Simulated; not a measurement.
# BSiH₂ (quartet): inputs that go wrong at scale of all distances = 1.964

3 inputs are run for BSiH₂ (quartet) as typed; the log has to tell whether the result can be used and what must change.

Program: an electronic-structure code, Gaussian basis. Level of theory: the settings change from run to run. These are calculated values, not measurements.

16 further runs of the same task are left out: 12 that didn't finish, 4 set aside as unsound or not needed.

**1. The geometry**

The geometry derives from a PBE0/def2-TZVP stationary point (not a proven minimum). All distances are scaled together.

4 atoms, charge 0, spin multiplicity 4.

Atoms are counted from 1 here; the program's logs count them from 0.

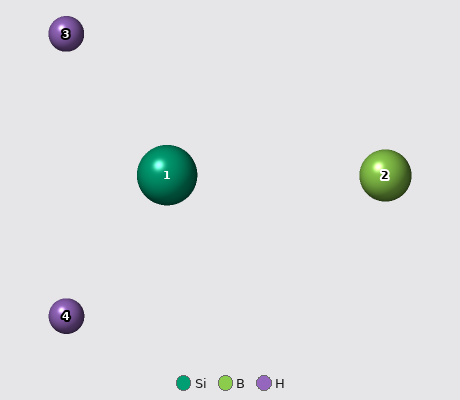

The geometry (silicon teal, boron green, hydrogen purple); atoms are numbered from 1 in the order of the file.

**2. Attempt 1**

in.yaml reads:

```yaml
crystal:
  periodic: [false, false, false]
  atoms:
    - {symbol: Si, position_ang: [0.000000, 0.000000, 0.887315]}
    - {symbol: B, position_ang: [0.000000, 0.000000, -2.786470]}
    - {symbol: H, position_ang: [0.000000, 2.381727, 2.581421]}
    - {symbol: H, position_ang: [0.000000, -2.381727, 2.581421]}
basis:
  gaussian: {orbitals: STO-3G, point_charges: [{charge: 1.00, position_ang: [2.924, 0.523, -0.630]}]}
magnetization: {spin_polarized: false, initial_magnetization: 3}
correlation: {method: fic_mrcisd_q, electrons: outside_noble_gas, active_space: {window: {electrons: 5, orbitals: 5}, places: [1, 2]}}
accuracy: high
```

Launch:

```
$ dft run in.yaml --threads 1 --pin off --events-out ev --progress --plain --max-ram 2393MiB
```

The program printed:

```text
Error: invalid value for `correlation.active_space`: name one of window, places and ras
```

Run time: 0.03 s. Hardware: 1 thread of Arm Neoverse V2, shared host.

**Diagnosis.** The run was refused. The active space is defined twice. Fix: keep one definition.

**3. Attempt 2**

in.yaml reads:

```yaml
crystal:
  periodic: [false, false, false]
  atoms:
    - {symbol: Si, position_ang: [0.000000, 0.000000, 0.887315]}
    - {symbol: B, position_ang: [0.000000, 0.000000, -2.786470]}
    - {symbol: H, position_ang: [0.000000, 2.381727, 2.581421]}
    - {symbol: H, position_ang: [0.000000, -2.381727, 2.581421]}
basis:
  gaussian: {orbitals: 6-31G}
magnetization: {spin_polarized: true, initial_magnetization: 9}
correlation: {method: ccsd_t, electrons: outside_noble_gas}
scf: {lower_state_search: off}
```

Launched as before.

The program printed (excerpt; [...] marks lines left out):

```text
Functional definition: HF
  name "HF"
  cite "Fock, Z. Phys. 61, 126 (1930) doi:10.1007/BF01340294"
  parent pbe
[...]
336 factors; integrals over basis functions are off by at most 1.2e-4 eV
[...]
mean field -8548.68581943 eV, -314.1584093567 hartree, gradient 3.1e-6 eV, S^2 24.750002; 0 other end points of the search recorded, 0 dependent functions left out
6 core orbitals not correlated: weight in the atoms' cores, before any rotation towards them, 1.000 or more for the frozen orbitals, at most 0.000 for the correlated occupied ones
reference -8548.68581943 eV, -314.1584093567 hartree; 9, 0 occupied and 11, 20 virtual orbitals, 336 factors
second order -0.19345563 eV of doubles, -0.00000000 eV of singles
cycle   1  -0.25750866 eV  change   -6.4e-2 eV  update   2.3e-2
[...]
cycle   7  -0.29280058 eV  change   -4.7e-6 eV  update   8.9e-6
perturbative correction -0.00115739 eV, -0.0000425332 hartree
Total energy: -8548.97977740 eV, -314.1692121127 hartree
Checks for a lower state left out: stability, starts, cluster_reference, orbital_swaps, neighbouring_geometries, increment
```

Run time: 0.21 s. Hardware: 1 thread of Arm Neoverse V2, shared host.

Diagnosis: The run converged, which proves nothing about the input. Far too many unpaired electrons are asked for. Its energy belongs to the state of multiplicity 10, not to the quartet that was meant. To mend it, set initial_magnetization to that of the wanted state.

[end of part 1 of 2]
